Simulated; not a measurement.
## C3H4FInO: molecular dynamics (part 1 of 3)

- system: C3H4FInO
- method: UKS r2SCAN/def2-SVP

The geometry comes from this level: PBE0-D4/def2-TZVP. Figures and captions count atoms from 1; the log counts them from 0 in places.

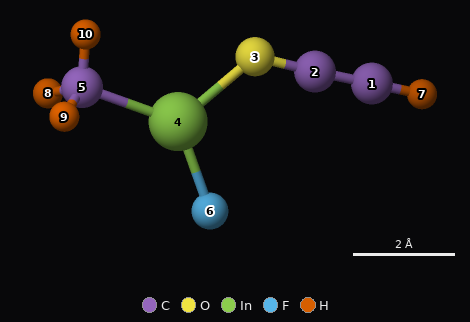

**Figure 1.** The starting structure (ball-and-stick view, seen at a tilt; atoms are numbered from 1 in the order of the input). Sticks mark near contacts. Bond lengths as drawn: C–C 1.20 Å, C–H 1.06 to 1.09 Å, C–In 2.11 Å, C–O 1.28 Å, F–In 1.94 Å and In–O 2.02 Å.

## Input
```yaml
crystal:
  periodic: [false, false, false]
  atoms:
    - {symbol: C, position_ang: [-1.927400, 1.133298, 2.658275]}
    - {symbol: C, position_ang: [-1.417156, 0.451899, 1.807528]}
    - {symbol: O, position_ang: [-0.898046, -0.306222, 0.916591]}
    - {symbol: In, position_ang: [0.482061, 0.236220, -0.454953]}
    - {symbol: C, position_ang: [1.215743, -1.166677, -1.856396]}
    - {symbol: F, position_ang: [0.907354, 2.107639, -0.200885]}
    - {symbol: H, position_ang: [-2.375839, 1.736609, 3.407776]}
    - {symbol: H, position_ang: [0.863359, -0.888313, -2.848832]}
    - {symbol: H, position_ang: [2.304346, -1.149859, -1.839125]}
    - {symbol: H, position_ang: [0.845570, -2.154583, -1.589980]}
basis:
  gaussian: {orbitals: def2-SVP}
magnetization: {spin_polarized: true, initial_magnetization: 0}
hamiltonian: {xc: {name: r2SCAN}}
md: {timestep: 0.5 fs, n_steps: 50, ensemble: nve, temperature: 300, initial_velocities: maxwell_boltzmann, seed: 731}
```

Run on 4 threads of Arm Neoverse V1, 23 GiB of memory available, shared host.

Command:
```bash
dft run in.yaml --threads 4 --pin off --events-out ev --progress --plain --max-ram 10444MiB
```

## The program's output
```
Functional definition: r2SCAN
  name "r2SCAN"
  cite "Furness, Kaplan, Ning, Perdew & Sun, J. Phys. Chem. Lett. 11, 8208 (2020) doi:10.1021/acs.jpclett.0c02405"
  cite "Furness, Kaplan, Ning, Perdew & Sun, J. Phys. Chem. Lett. 11, 9248 (2020) doi:10.1021/acs.jpclett.0c03077"
  parent r2scan
  parameter k0 = 0.174
  parameter k1 = 0.065
  parameter a1 = 4.9479
  exchange = r2scan_x(k0 = k0, k1 = k1, a1 = a1)
  correlation = r2scan_c
1313 factors; their error is unknown
mean field evaluation 1: about -13089.5622 eV, gradient 5.6e1 eV
mean field evaluation 2: about -13043.0867 eV, gradient 1.0e2 eV
mean field evaluation 4: about -13103.7366 eV, gradient 9.6e0 eV
mean field evaluation 8: about -13104.2073 eV, gradient 3.0e-1 eV
mean field evaluation 16: about -13104.1803 eV, gradient 2.0e-4 eV
mean field -13104.18030656 eV, -481.5697439338 hartree, gradient 4.7e-5 eV, S^2 0.000000; 0 other end points of the search recorded, 0 dependent functions left out
the calculation of the forces begins
reference -13104.18032746 eV, -481.5697447016 hartree; 30, 30 occupied and 86, 86 virtual orbitals, 1313 factors
md step     0: t =     0.00 fs  T =   300.0 K  F+E_penalty+E_count = -13104.18030656 eV  E_kin = 0.310224 eV  conserved = -13103.87008257 eV  (35 SCF iters)
these checks for a lower state are left out or cut short: starts, cluster_reference, orbital_swaps, neighbouring_geometries, increment
1313 factors; their error is unknown
mean field -13104.17200354 eV, -481.5694388034 hartree, gradient 1.3e-5 eV, S^2 0.000000; 0 other end points of the search recorded, 0 dependent functions left out
the calculation of the forces begins
reference -13104.17202444 eV, -481.5694395715 hartree; 30, 30 occupied and 86, 86 virtual orbitals, 1313 factors
md step     1: t =     0.50 fs  T =   292.1 K  F+E_penalty+E_count = -13104.17200354 eV  E_kin = 0.302020 eV  conserved = -13103.86998380 eV  (37 SCF iters)
[... from here on the SCF iterations and repeated set-up lines of each step are left out, up to the last step ...]
md step     2: t =     1.00 fs  T =   282.0 K  F+E_penalty+E_count = -13104.16146413 eV  E_kin = 0.291596 eV  conserved = -13103.86986861 eV  (37 SCF iters)
md step     3: t =     1.50 fs  T =   271.5 K  F+E_penalty+E_count = -13104.15047840 eV  E_kin = 0.280712 eV  conserved = -13103.86976624 eV  (37 SCF iters)
md step     4: t =     2.00 fs  T =   262.0 K  F+E_penalty+E_count = -13104.14064131 eV  E_kin = 0.270938 eV  conserved = -13103.86970287 eV  (36 SCF iters)
md step     5: t =     2.50 fs  T =   254.6 K  F+E_penalty+E_count = -13104.13295708 eV  E_kin = 0.263267 eV  conserved = -13103.86969012 eV  (37 SCF iters)
md step     6: t =     3.00 fs  T =   249.4 K  F+E_penalty+E_count = -13104.12765423 eV  E_kin = 0.257932 eV  conserved = -13103.86972265 eV  (37 SCF iters)
md step     7: t =     3.50 fs  T =   246.1 K  F+E_penalty+E_count = -13104.12425851 eV  E_kin = 0.254476 eV  conserved = -13103.86978281 eV  (37 SCF iters)
md step     8: t =     4.00 fs  T =   243.7 K  F+E_penalty+E_count = -13104.12185903 eV  E_kin = 0.252010 eV  conserved = -13103.86984868 eV  (38 SCF iters)
md step     9: t =     4.50 fs  T =   241.3 K  F+E_penalty+E_count = -13104.11944126 eV  E_kin = 0.249539 eV  conserved = -13103.86990256 eV  (38 SCF iters)
md step    10: t =     5.00 fs  T =   238.1 K  F+E_penalty+E_count = -13104.11616564 eV  E_kin = 0.246232 eV  conserved = -13103.86993373 eV  (38 SCF iters)
md step    11: t =     5.50 fs  T =   233.6 K  F+E_penalty+E_count = -13104.11153687 eV  E_kin = 0.241598 eV  conserved = -13103.86993905 eV  (38 SCF iters)
md step    12: t =     6.00 fs  T =   227.8 K  F+E_penalty+E_count = -13104.10546268 eV  E_kin = 0.235543 eV  conserved = -13103.86992004 eV  (38 SCF iters)
md step    13: t =     6.50 fs  T =   220.8 K  F+E_penalty+E_count = -13104.09823117 eV  E_kin = 0.228349 eV  conserved = -13103.86988213 eV  (38 SCF iters)
md step    14: t =     7.00 fs  T =   213.3 K  F+E_penalty+E_count = -13104.09042526 eV  E_kin = 0.220591 eV  conserved = -13103.86983388 eV  (38 SCF iters)
md step    15: t =     7.50 fs  T =   206.0 K  F+E_penalty+E_count = -13104.08278885 eV  E_kin = 0.213003 eV  conserved = -13103.86978597 eV  (39 SCF iters)
md step    16: t =     8.00 fs  T =   199.5 K  F+E_penalty+E_count = -13104.07606075 eV  E_kin = 0.206311 eV  conserved = -13103.86974934 eV  (39 SCF iters)
md step    17: t =     8.50 fs  T =   194.4 K  F+E_penalty+E_count = -13104.07080373 eV  E_kin = 0.201070 eV  conserved = -13103.86973326 eV  (39 SCF iters)
md step    18: t =     9.00 fs  T =   191.0 K  F+E_penalty+E_count = -13104.06726894 eV  E_kin = 0.197528 eV  conserved = -13103.86974082 eV  (38 SCF iters)
md step    19: t =     9.50 fs  T =   189.1 K  F+E_penalty+E_count = -13104.06534927 eV  E_kin = 0.195582 eV  conserved = -13103.86976758 eV  (39 SCF iters)
md step    20: t =    10.00 fs  T =   188.4 K  F+E_penalty+E_count = -13104.06464824 eV  E_kin = 0.194845 eV  conserved = -13103.86980294 eV  (39 SCF iters)
md step    21: t =    10.50 fs  T =   188.4 K  F+E_penalty+E_count = -13104.06463863 eV  E_kin = 0.194803 eV  conserved = -13103.86983603 eV  (39 SCF iters)
md step    22: t =    11.00 fs  T =   188.5 K  F+E_penalty+E_count = -13104.06482252 eV  E_kin = 0.194960 eV  conserved = -13103.86986259 eV  (39 SCF iters)
md step    23: t =    11.50 fs  T =   188.5 K  F+E_penalty+E_count = -13104.06479261 eV  E_kin = 0.194906 eV  conserved = -13103.86988697 eV  (39 SCF iters)
md step    24: t =    12.00 fs  T =   187.8 K  F+E_penalty+E_count = -13104.06416119 eV  E_kin = 0.194243 eV  conserved = -13103.86991857 eV  (39 SCF iters)
md step    25: t =    12.50 fs  T =   186.1 K  F+E_penalty+E_count = -13104.06242518 eV  E_kin = 0.192463 eV  conserved = -13103.86996202 eV  (39 SCF iters)
md step    26: t =    13.00 fs  T =   182.7 K  F+E_penalty+E_count = -13104.05890845 eV  E_kin = 0.188899 eV  conserved = -13103.87000925 eV  (39 SCF iters)
md step    27: t =    13.50 fs  T =   176.8 K  F+E_penalty+E_count = -13104.05288627 eV  E_kin = 0.182844 eV  conserved = -13103.87004178 eV  (39 SCF iters)
md step    28: t =    14.00 fs  T =   168.1 K  F+E_penalty+E_count = -13104.04386572 eV  E_kin = 0.173826 eV  conserved = -13103.87003986 eV  (39 SCF iters)
md step    29: t =    14.50 fs  T =   156.6 K  F+E_penalty+E_count = -13104.03188619 eV  E_kin = 0.161893 eV  conserved = -13103.86999278 eV  (38 SCF iters)
md step    30: t =    15.00 fs  T =   142.9 K  F+E_penalty+E_count = -13104.01768422 eV  E_kin = 0.147780 eV  conserved = -13103.86990431 eV  (40 SCF iters)
md step    31: t =    15.50 fs  T =   128.5 K  F+E_penalty+E_count = -13104.00263983 eV  E_kin = 0.132849 eV  conserved = -13103.86979059 eV  (40 SCF iters)
md step    32: t =    16.00 fs  T =   114.9 K  F+E_penalty+E_count = -13103.98852828 eV  E_kin = 0.118854 eV  conserved = -13103.86967445 eV  (39 SCF iters)
md step    33: t =    16.50 fs  T =   104.0 K  F+E_penalty+E_count = -13103.97716820 eV  E_kin = 0.107590 eV  conserved = -13103.86957785 eV  (34 SCF iters)
md step    34: t =    17.00 fs  T =    97.2 K  F+E_penalty+E_count = -13103.97007527 eV  E_kin = 0.100558 eV  conserved = -13103.86951743 eV  (32 SCF iters)
md step    35: t =    17.50 fs  T =    95.4 K  F+E_penalty+E_count = -13103.96819783 eV  E_kin = 0.098696 eV  conserved = -13103.86950207 eV  (33 SCF iters)
md step    36: t =    18.00 fs  T =    98.9 K  F+E_penalty+E_count = -13103.97177117 eV  E_kin = 0.102238 eV  conserved = -13103.86953327 eV  (33 SCF iters)
md step    37: t =    18.50 fs  T =   107.0 K  F+E_penalty+E_count = -13103.98028994 eV  E_kin = 0.110684 eV  conserved = -13103.86960625 eV  (38 SCF iters)
md step    38: t =    19.00 fs  T =   118.8 K  F+E_penalty+E_count = -13103.99258476 eV  E_kin = 0.122874 eV  conserved = -13103.86971052 eV  (38 SCF iters)
md step    39: t =    19.50 fs  T =   132.6 K  F+E_penalty+E_count = -13104.00699314 eV  E_kin = 0.137163 eV  conserved = -13103.86983023 eV  (38 SCF iters)
md step    40: t =    20.00 fs  T =   146.7 K  F+E_penalty+E_count = -13104.02161886 eV  E_kin = 0.151675 eV  conserved = -13103.86994418 eV  (39 SCF iters)
md step    41: t =    20.50 fs  T =   159.2 K  F+E_penalty+E_count = -13104.03466616 eV  E_kin = 0.164636 eV  conserved = -13103.87002998 eV  (39 SCF iters)
md step    42: t =    21.00 fs  T =   169.0 K  F+E_penalty+E_count = -13104.04479158 eV  E_kin = 0.174722 eV  conserved = -13103.87006988 eV  (39 SCF iters)
md step    43: t =    21.50 fs  T =   175.3 K  F+E_penalty+E_count = -13104.05137478 eV  E_kin = 0.181316 eV  conserved = -13103.87005907 eV  (39 SCF iters)
md step    44: t =    22.00 fs  T =   178.5 K  F+E_penalty+E_count = -13104.05459142 eV  E_kin = 0.184583 eV  conserved = -13103.87000826 eV  (39 SCF iters)
md step    45: t =    22.50 fs  T =   179.2 K  F+E_penalty+E_count = -13104.05523949 eV  E_kin = 0.185298 eV  conserved = -13103.86994100 eV  (39 SCF iters)
md step    46: t =    23.00 fs  T =   178.4 K  F+E_penalty+E_count = -13104.05438179 eV  E_kin = 0.184500 eV  conserved = -13103.86988138 eV  (39 SCF iters)
md step    47: t =    23.50 fs  T =   177.1 K  F+E_penalty+E_count = -13104.05297846 eV  E_kin = 0.183136 eV  conserved = -13103.86984249 eV  (39 SCF iters)
md step    48: t =    24.00 fs  T =   175.9 K  F+E_penalty+E_count = -13104.05168050 eV  E_kin = 0.181858 eV  conserved = -13103.86982269 eV  (39 SCF iters)
md step    49: t =    24.50 fs  T =   175.1 K  F+E_penalty+E_count = -13104.05084264 eV  E_kin = 0.181031 eV  conserved = -13103.86981151 eV  (39 SCF iters)
these checks for a lower state are left out or cut short: starts, cluster_reference, orbital_swaps, neighbouring_geometries, increment
1313 factors; their error is unknown
mean field -13104.05067325 eV, -481.5649799973 hartree, gradient 1.4e-5 eV, S^2 0.000000; 0 other end points of the search recorded, 0 dependent functions left out
the calculation of the forces begins
reference -13104.05069416 eV, -481.5649807660 hartree; 30, 30 occupied and 86, 86 virtual orbitals, 1313 factors
1313 factors; their error is unknown
mean field evaluation 416: about -13104.0428 eV, gradient 2.8e0 eV
mean field -13104.05067325 eV, -481.5649799973 hartree, gradient 1.4e-5 eV, S^2 0.000000; 1 other end points of the search recorded, 0 dependent functions left out
the calculation of the forces begins
reference -13104.05069416 eV, -481.5649807660 hartree; 30, 30 occupied and 86, 86 virtual orbitals, 1313 factors
md step    50: t =    25.00 fs  T =   174.9 K  F+E_penalty+E_count = -13104.05067325 eV  E_kin = 0.180874 eV  conserved = -13103.86979918 eV  (38 SCF iters)
```

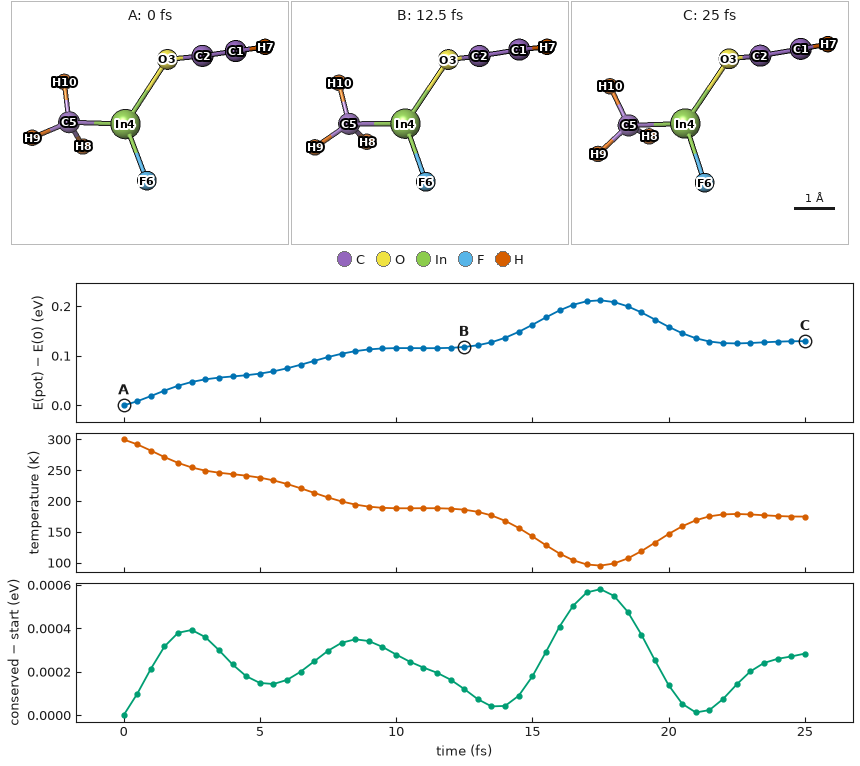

**Figure 2.** Frames of the molecular dynamics (ball-and-stick, seen at a tilt) above the curves, on which the letters mark them. The trajectory kept here has 51 frames over 25 fs. The temperature starts at 300 K, ranges from 95 to 300 K and averages 150 K over the second half. The potential energy ends 0.130 eV above its first value. The conserved quantity stays within 0.00058 eV. After an unweighted best fit of the last frame on the first, the root-mean-square displacement is 0.21 Å.

```
Total energy: -13104.05069416 eV, -481.5649807660 hartree
Atom 0 at    -2.078776     1.126795     2.645244 Å, force     1.139415    -0.460764    -0.333080 eV/Å
Atom 1 at    -1.337849     0.470013     1.891228 Å, force    -2.398846     1.625801     1.637320 eV/Å
Atom 2 at    -0.925476    -0.275408     0.966998 Å, force     1.104246    -0.916838    -1.035043 eV/Å
Atom 3 at     0.478112     0.222444    -0.455327 Å, force     0.169288     0.372832     0.032577 eV/Å
Atom 4 at     1.242754    -1.120353    -1.929239 Å, force     0.395929    -0.497595     0.351933 eV/Å
Atom 5 at     0.980737     2.120561    -0.231337 Å, force    -0.127631    -0.403746    -0.018531 eV/Å
Atom 6 at    -2.453563     1.726771     3.466100 Å, force     0.156761    -0.217909    -0.265379 eV/Å
Atom 7 at     0.586923    -1.057276    -2.804607 Å, force     0.072265     0.007662    -0.149969 eV/Å
Atom 8 at     2.283576    -0.819544    -2.154939 Å, force    -0.349247     0.053060    -0.102572 eV/Å
Atom 9 at     1.259493    -2.159862    -1.534289 Å, force    -0.162179     0.437498    -0.117255 eV/Å
Dipole moment:     0.537897    -0.652151    -0.813405 e Å
```

## Trajectory as extended XYZ (Å, eV, eV/Å), 45 of the 51 frames kept, from step=0 to step=50
```
10
Properties=species:S:1:pos:R:3:forces:R:3 step=0 time_fs=0.0 energy=-13104.18031 temperature=300.0
C    -1.9274    1.1333    2.6583   -0.5454   0.7147   0.9037
C    -1.4172    0.4519    1.8075    0.5389  -0.7637  -0.9158
O    -0.8980   -0.3062    0.9166   -0.1986  -0.2899   0.1154
In    0.4821    0.2362   -0.4550    0.2134  -0.1496  -0.3018
C     1.2157   -1.1667   -1.8564   -0.0257   0.0388   0.0452
F     0.9074    2.1076   -0.2009    0.0911   0.4217   0.0600
H    -2.3758    1.7366    3.4078   -0.1714   0.2261   0.2849
H     0.8634   -0.8883   -2.8488   -0.1130   0.0917  -0.2915
H     2.3043   -1.1499   -1.8391    0.3261   0.0104   0.0163
H     0.8456   -2.1546   -1.5900   -0.1154  -0.3001   0.0836
10
Properties=species:S:1:pos:R:3:forces:R:3 step=1 time_fs=0.5 energy=-13104.17200 temperature=292.1
C    -1.9313    1.1318    2.6557   -0.6746   0.9086   1.1515
C    -1.4128    0.4536    1.8125    0.7187  -1.0589  -1.3137
O    -0.8988   -0.3053    0.9157   -0.2230  -0.2208   0.2198
In    0.4818    0.2358   -0.4549    0.2148  -0.1346  -0.2813
C     1.2159   -1.1639   -1.8580    0.0783  -0.1800   0.2746
F     0.9088    2.1077   -0.2016    0.0878   0.4070   0.0577
H    -2.3758    1.7361    3.4048   -0.1974   0.2581   0.3292
H     0.8513   -0.8910   -2.8423   -0.1224   0.1291  -0.4590
H     2.3070   -1.1505   -1.8389    0.2372   0.0668  -0.0384
H     0.8579   -2.1590   -1.5870   -0.1194  -0.1751   0.0596
10
Properties=species:S:1:pos:R:3:forces:R:3 step=2 time_fs=1.0 energy=-13104.16146 temperature=282.0
C    -1.9353    1.1305    2.6534   -0.7886   1.0767   1.3655
C    -1.4083    0.4551    1.8173    0.8598  -1.2981  -1.6404
O    -0.8996   -0.3043    0.9149   -0.2385  -0.1626   0.3117
In    0.4816    0.2354   -0.4548    0.2176  -0.1178  -0.2615
C     1.2161   -1.1611   -1.8595    0.1834  -0.4009   0.4669
F     0.9103    2.1079   -0.2022    0.0842   0.3907   0.0553
H    -2.3762    1.7362    3.4026   -0.2097   0.2710   0.3496
H     0.8390   -0.8934   -2.8368   -0.1196   0.1525  -0.5826
H     2.3102   -1.1510   -1.8388    0.1305   0.1214  -0.0935
H     0.8700   -2.1639   -1.5838   -0.1190  -0.0329   0.0291
10
Properties=species:S:1:pos:R:3:forces:R:3 step=3 time_fs=1.5 energy=-13104.15048 temperature=271.5
C    -1.9395    1.1294    2.6514   -0.8769   1.2077   1.5322
C    -1.4037    0.4564    1.8217    0.9502  -1.4673  -1.8787
O    -0.9005   -0.3034    0.9141   -0.2440  -0.1177   0.3878
In    0.4814    0.2350   -0.4547    0.2220  -0.0991  -0.2429
C     1.2163   -1.1585   -1.8610    0.2771  -0.6068   0.6036
F     0.9118    2.1081   -0.2029    0.0800   0.3730   0.0528
H    -2.3771    1.7369    3.4012   -0.2081   0.2645   0.3458
H     0.8264   -0.8955   -2.8327   -0.0985   0.1589  -0.6485
H     2.3138   -1.1513   -1.8390    0.0164   0.1735  -0.1476
H     0.8818   -2.1689   -1.5806   -0.1182   0.1133  -0.0045
```

The run behind this (10 atoms in its input) needed 4.2 min of wall time on 4 threads of Arm Neoverse V1. The machine was shared, so the time is rough. The program was a development build.
